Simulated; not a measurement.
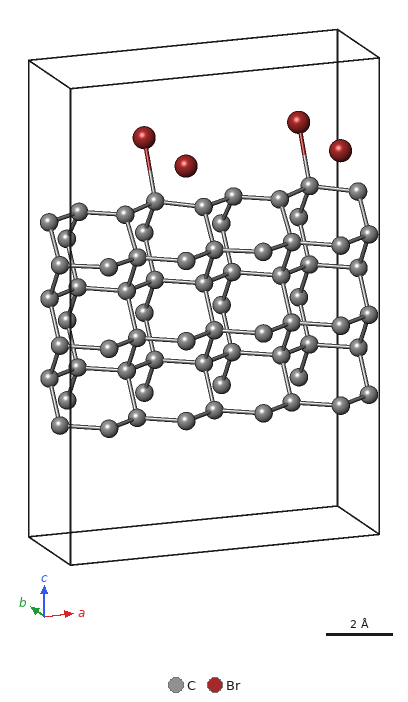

Figure 1. The input geometry (ball-and-stick view of the 2 × 1 repeat of the cell, with the vacuum cut short, seen slightly off an axis). An atom can appear more than once, as a periodic image.

## Run report: C₂₄Br, single-point calculation (part 1 of 2)

System: C₂₄Br (slab, 25 atoms in the cell).
Method: DFT PBE, scalar-relativistic, plane waves, PAW, spin-polarised.

The structure derives from an entry of the Crystallography Open Database. It belongs to a series of runs on one base structure; here: Br at a top C site. Figures and captions count atoms from 1; the log counts them from 0 in places.

**Input file**
```yaml
crystal:
  lattice:
    - [5.04421694, 0.0, 0.0]
    - [0.0, 3.5668, 0.0]
    - [0.0, 0.0, 28.2652710164]
  atoms:
    - { symbol: C, position: [0.25, 0.0, 0.3537910531], spin: 0.31 }
    - { symbol: C, position: [0.75, 0.0, 0.3537910531], spin: 0.31 }
    - { symbol: C, position: [0.0, 0.25, 0.3537910531], spin: -0.3 }
    - { symbol: C, position: [0.5, 0.25, 0.3537910531], spin: -0.3 }
    - { symbol: C, position: [0.0, 0.5, 0.3984060226] }
    - { symbol: C, position: [0.5, 0.5, 0.3984060226] }
    - { symbol: C, position: [0.25, 0.75, 0.3984060226] }
    - { symbol: C, position: [0.75, 0.75, 0.3984060226] }
    - { symbol: C, position: [0.25, 0.0, 0.4430209921] }
    - { symbol: C, position: [0.75, 0.0, 0.4430209921] }
    - { symbol: C, position: [0.0, 0.25, 0.4430209921] }
    - { symbol: C, position: [0.5, 0.25, 0.4430209921] }
    - { symbol: C, position: [0.0003002353, 0.5005721467, 0.4874187705] }
    - { symbol: C, position: [0.4996997647, 0.5005721467, 0.4874187705] }
    - { symbol: C, position: [0.25, 0.7495119914, 0.4878458371] }
    - { symbol: C, position: [0.75, 0.7484615088, 0.4876871629] }
    - { symbol: C, position: [0.25, 0.0086201982, 0.5338793028] }
    - { symbol: C, position: [0.75, 0.0029887575, 0.5324852394] }
    - { symbol: C, position: [-0.0011584151, 0.2441675308, 0.5330200431] }
    - { symbol: C, position: [0.5011584151, 0.2441675308, 0.5330200431] }
    - { symbol: C, position: [0.0034122477, 0.5227237642, 0.5719555625], spin: 0.23 }
    - { symbol: C, position: [0.4965877523, 0.5227237642, 0.5719555625], spin: 0.23 }
    - { symbol: C, position: [0.25, 0.7165783422, 0.5732890102], spin: -0.13 }
    - { symbol: C, position: [0.75, 0.7403170483, 0.5756383008] }
    - { symbol: Br, position: [0.75, 1.0055433231, 0.6383696808] }
basis:
  ecutwfc: 600.0
  fft_grid_basis: typed
kpoints:
  mp_grid: { grid: [12, 17, 1] }
hamiltonian:
  xc: pbe
  pseudopotentials: { kind: paw }
scf:
  occupations: { method: gaussian, width: 0.1 }
output:
  forces: true
  eigenvalues: true
  populations: true
  band_densities:
    - { e_range: [-2.3, -1.5] }
    - { e_range: [-1.5, -0.9] }
    - { e_range: [-0.9, -0.55] }
    - { e_range: [-0.55, 0.0] }
    - { e_range: [0.0, 0.55] }
    - { e_range: [0.55, 0.9] }
    - { e_range: [0.9, 1.5] }
    - { e_range: [1.5, 2.1] }
  band_residual_tolerance: 1.0e-05
  write_potential: true
  elf: true
  write_density: true
  volumetric_format: npy
efield:
  axis: 3
  dipole_correction: true
  ramp_width: 0.04
magnetization:
  spin_polarized: true
checkpoint:
  read: start.run
  write: ck
  compress: false
  write_wavefunctions: false
  write_every: 100000
```

Machine: 4 threads of Arm Neoverse V2, 24 GiB of memory available, shared host.

Run as:
```bash
dft run input.yaml --threads 4 --pin off --max-ram 8847MiB --backend cpu --events-out ev --progress --plain --runs-dir out
```

**What the program printed**
```
Warning: checkpoint.read: spin seed differs: saved ff211e4856d8…, current f10db245a08c…; the loaded state replaces the seed-built initial guess (but the starting_ns of a DFT+U solve that opens without the state's occupation matrices), so the run may converge into the producing seed's basin, or, where the symmetry group that follows from this deck's starting moments and starting_ns does not hold the saved magnetisation, lose that magnetisation at its first build. Where atoms have moved since the state was saved, this difference can also decide whether moments are moved with them. A self-consistent run of this deck without the state starts from its starting moments and, under a DFT+U term, its starting_ns
Engine: dft, aarch64-unknown-linux-gnu
Pseudopotentials: kind: paw
Pseudopotential: C, paw, valence charge 4, recommended cutoff 420 eV (normal), C.paw
Pseudopotential: Br, paw, valence charge 7, recommended cutoff 420 eV (normal), Br.paw
Functional definition: PBE
  parameter kappa = 0.804
  parameter beta = 0.06672455060314922
  exchange = pbe_x(kappa = kappa, mu = beta*pi^2/3)
  correlation = pbe_c(beta = beta)
Crystal: 25 atoms, lattice volume = 508.541 Å³
Basis set: ecut = 600 eV, 16931 PW (Γ), exchange–correlation on 90×60×480 points (8 copies of the dense FFT grid, shifted against one another)
Bands: 78, of which v1, the nominal top of the filled ones, is band 52 counted from 1 (51 counted from 0)
Symmetry: 2 space group operations
k-points: 63 of 204 (time reversal used)
Non-local potential: C, projectors of the file, l = 0: 2, l = 1: 2, l = 2: 1
Non-local potential: Br, projectors of the file, l = 0: 2, l = 1: 2, l = 2: 2
PAW form: soft (Blöchl's): semilocal exchange-correlation on the pseudo side does not see the compensation charge
PAW one-centre angular grid: C, 110 points (default); XC on 64 Gauss nodes
PAW one-centre angular grid: Br, 110 points (default); XC on 64 Gauss nodes
Initial density: read from a saved state, or passed on in memory by an earlier SCF of this step, an earlier step, the calling program or the single point that the run made first
Stability of the state it starts from, as read at its close in the collinear treatment: not read, because the mixer in use, unlike msr1, does not test its closes by its own steps (another_mixer); its run was given moments
Starting moments: Σ|m| = 1.81 μB on 7 of 25 sites; this step starts from the density that it was given
Initial wavefunctions: pseudopotential atomic-orbital guess
Functional: x = pbe(κ = 0.804, μ = 0.2195149727645171), c = pbe(β = 0.06672455060314922)
iter 1 solved again at ethr=2.72e-6 eV; its pass at ethr=3.10e-3 eV (dr2=2.80e-3 eV) is discarded
SCF iter   1: F=—  HF=-8790.446410 eV  |F-HF|=—  |Δ(HF+E_count)|=         —  Δρ=7.42e-6 (↑7.42e-6 ↓6.38e-6)  dr2=4.55e-7  dr2_m=3.34e-8  M=1.000 μB ∫|m|=4.373 μB  β_m=1.20  ethr=2.72e-6  p=0.050 e·Å  D=1.78e-2 V/Å  ΔV_dip=-0.50 eV  dr2_dipole=6.04e-9  V_vac-E_F(+/−)=4.77/5.27 eV  ⟨swp⟩=10.9  Hψ=114321  notcnv=0  defer=440
efield: sawtooth ramp at fractional position 0.9800 (handed on by an earlier solve), width 0.0400; the density the first Hamiltonian is built on has a dipole p = 0.050 e·Å; the dipole correction subtracts the counter field D = 1.78e-2 V/Å, which shifts the + side's vacuum level by -0.50 eV against the − side's; the planar-averaged density in the ramp window peaks in size at 1.1e-7 e/Å³
eigensolver tolerance schedule: the retry pair's looser diagonalisation over-reported the residual by 6152.50 of it (diagonalisation noise at an unbounded share of the residual, at the tolerance the schedule requests for it); recorded, not acted on — ethr = c·dr2/N_el stays at c = 1.0e-1
preconditioner: auto → Resta (q_TF=auto, 2.091 Å⁻¹)  ε∞=2.2  [insulator: Δε(μ)=0.513 eV  Ē_g=15.214 eV  σ=0.100 eV  W_gap=1.00  n_scr=70 (ndim 8)  ℏωp=16.7 eV  f_vac=0.618  D(μ)=0.00/eV (n_scr^D=0)  ε∞_Penn≈2.2  vacuum switching on, ρ_ref=1.7e-2 e/Å³]
spin=Collinear: Resta preconditioning applied to the charge; magnetization (m = ρ↑ − ρ↓) channel mixes plain (no charge-response kernel on spin).
SCF iter   2: F=—  HF=-8790.446160 eV  |F-HF|=—  |Δ(HF+E_count)|=   2.50e-4  Δρ=3.06e-6 (↑3.06e-6 ↓2.68e-6)  dr2=9.80e-8  dr2_m=3.98e-9  M=1.000 μB ∫|m|=4.373 μB  β_m=1.20  ethr=9.71e-11  p=0.050 e·Å  D=1.78e-2 V/Å  ΔV_dip=-0.50 eV  dr2_dipole=5.16e-9  V_vac-E_F(+/−)=4.77/5.27 eV  ⟨swp⟩=48.5  Hψ=176107  notcnv=0  κ⁻¹=1.0e0(r=1)
density mixer auto → broyden: gapped, with many states about μ (density of states about μ 0.36 of a free-electron gas's, 70 screened modes)
SCF iter   3: F=-8790.446160 eV  HF=-8790.446160 eV  |F-HF|=6.54e-9  |Δ(HF+E_count)|=  2.36e-10  Δρ=2.14e-6 (↑2.14e-6 ↓2.05e-6)  dr2=4.71e-8  dr2_m=7.36e-10  M=1.000 μB ∫|m|=4.373 μB  ethr=9.52e-11  p=0.050 e·Å  D=1.78e-2 V/Å  ΔV_dip=-0.50 eV  dr2_dipole=1.72e-10  V_vac-E_F(+/−)=4.77/5.27 eV  ⟨swp⟩=20.4  Hψ=90752  notcnv=0
SCF 1 converged in 3 iterations: F = -8790.446160 eV  dr2 = 4.71e-8
  greatest PAW one-centre occupation: 0.921 electrons in one spin orbital (limit 2), on the Br atom at site 24 (counted from 0), in its partial waves of l = 0
WARN: The output density's exchange-correlation potential varies sharply where the density is thin. Do not read a vacuum level from v_tot or v_xc, or from such a field of the output density. On a cell that repeats whose density bears no net charge and no dipole along the vacuum's axis use v_es (v_loc + v_h of the components); under efield.dipole_correction with no amplitude use v_es + v_field, which holds any external_charges[].barrier, or the levels of the report's work_function block, which leave it out; under a non-zero efield.amplitude the vacuum is tilted and has no level; on a cell that repeats and bears such a dipole with no correction it is tilted too, and efield.dipole_correction with no amplitude gives each side of its ramp a level where efield: is served; in a cell that repeats whose density bears a net charge (total_charge, or a fill off its count) it is curved and has none; of a slab under crystal.periodic whose density bears no net charge use v_es, which has a level on each side, short of where the two are joined; of another it falls or rises all the way out and has none; of a slab beside external_charges read slab_vacuum_level instead, which it has where they leave it neutral. The grid or the basis barely resolves most such structure, and the values can differ between equally converged runs; as a rule a tighter scf.convergence.dr2_threshold does not remove it. Where the density itself ripples (under the LDA too) a higher basis.ecutwfc lessens it. The files hold the spikes' plane waves up to the density's cutoff. Files: v_tot_of_output_density and the like, and their columns of v_z.tsv (output.write_potential); v_xc_of_output_density and the like, and their columns of v_comp_z.tsv (output.write_potential_components). Measured: with its Gaussian average of σ = 0.25 Å subtracted twice, the exchange-correlation potential is over 0.1 eV at 437 of the grid points where the equally averaged density (valence and model cores) is under 1e-3 e/Å³, and 0.441 eV at the most among them, at an averaged density of 8.3e-4 e/Å³. The input density's (outcome.potential() and, of a run that writes arrays, v_tot and v_xc) is over 0.1 eV, so measured, at 276 points of its own thin density, 0.443 eV at the most. See output.write_potential in the manual, Limitations
this state was not tested for a lower state beside it, because the mixer in use, unlike msr1, does not test its closes by its own steps (another_mixer; see scf.mixing.algorithm and scf.lower_state_search)
SCF converged after 3 iterations
Magnetization: 1.0000 μB (52.0000 up, 51.0000 down)
Absolute magnetization: 4.3720 μB (∫|ρ↑−ρ↓|, with the PAW one-centre terms)
Spin contamination: 1.3154 ħ² per cell (⟨S²⟩ above its minimum at these occupations)
Per-site moments (μB) at R_I (Å): [(0.2795064663271006, 0.6370937435018922), (0.2794809282247818, 0.6370937435018922), (-0.274903239145505, 0.6370937435018922), (-0.27490323914550463, 0.6370937435018922), (0.03443667390468982, 0.6370937435018915), (0.03443667390468976, 0.6370937435018915), (-0.0334580805485993, 0.6370937435018915), (-0.03268777782922303, 0.6370937435018915), (0.017817055190192284, 0.6370937435018915), (0.020215269861222036, 0.6370937435018915), (-0.01627628223025065, 0.6355160668072017), (-0.0162762822302506, 0.6355160668072017), (0.021946619203014855, 0.6355160668072017), (0.021946619203014925, 0.6355160668072017), (-0.0099390574281376, 0.6357032783157195), (-0.0031079512561595804, 0.6358252266597354), (0.028658542246312535, 0.6271453931056301), (0.030265298582134035, 0.6277309135297056), (-0.009814373259755382, 0.6116740412442764), (-0.009814373259755363, 0.6116740412442764), (0.2099737000942115, 0.5872374319164886), (0.20997370009421126, 0.5872374319164886), (-0.11621578666216109, 0.5872374319164886), (-0.007679347019546466, 0.6183579672411598), (0.060700685569503636, 0.8290003973967212)]
Free energy (F): -8790.446160 eV
Harris-Foulkes:  -8790.446160 eV  (|F-HF|=6.54e-9)
Internal energy: -8790.446157 eV  (E = F + TS)
E sigma→0 (E₀):  -8790.446159 eV
Entropy (-TS):   -0.000003 eV (-0.000 meV/atom)
Fermi energy:    0.604406 eV
Dipole field:    D = 0.017824 V/Å  (p = 0.050092 e·Å, saw-weighted, corrected)
Work function:   Φ+ = 4.7681 eV   Φ− = 5.2719 eV
Levels:          The Fermi level and band energies are counted from a zero that moves with the ramp; work functions are not
--- Per-component energies (eV) ---
  E_band       = -886.650559
  E_kinetic    = 2317.853084
  E_local      = -126235.892349  (includes V_loc(G=0)·N_el)
  E_nonlocal   = 713.662860
  E_hartree    = 62012.345230
  E_xc         = -1421.623456
  E_vxc        = -1538.546028  (∫ρ·V_xc dr)
  E_paw        = -4626.506533  (= ΣΔE_a)
  E_vpaw       = -169.646536  (= ΣTr[D̂ρ^β])
  E_aug_tail   = 0.000031  (compensation charges beyond the density's cutoff)
  E_efield     = 0.000446  (sawtooth field / dipole correction)
  E_vefield    = 1.212766  (∫n·V_field dr)
  E_ewald      = 58449.714530
  E_smearing   = -0.000003  (= −TS)
  E_closure    = -0.000000  (closes the sum)
  Σ components = -8790.446160   (vs F -8790.446160, Δ=0.00e0)
```

The run behind this (25 atoms in its input, 3 SCF iterations) took 7.8 min (wall time) on 4 threads of Arm Neoverse V2. The machine was shared, so the time is rough. The program was a development build.
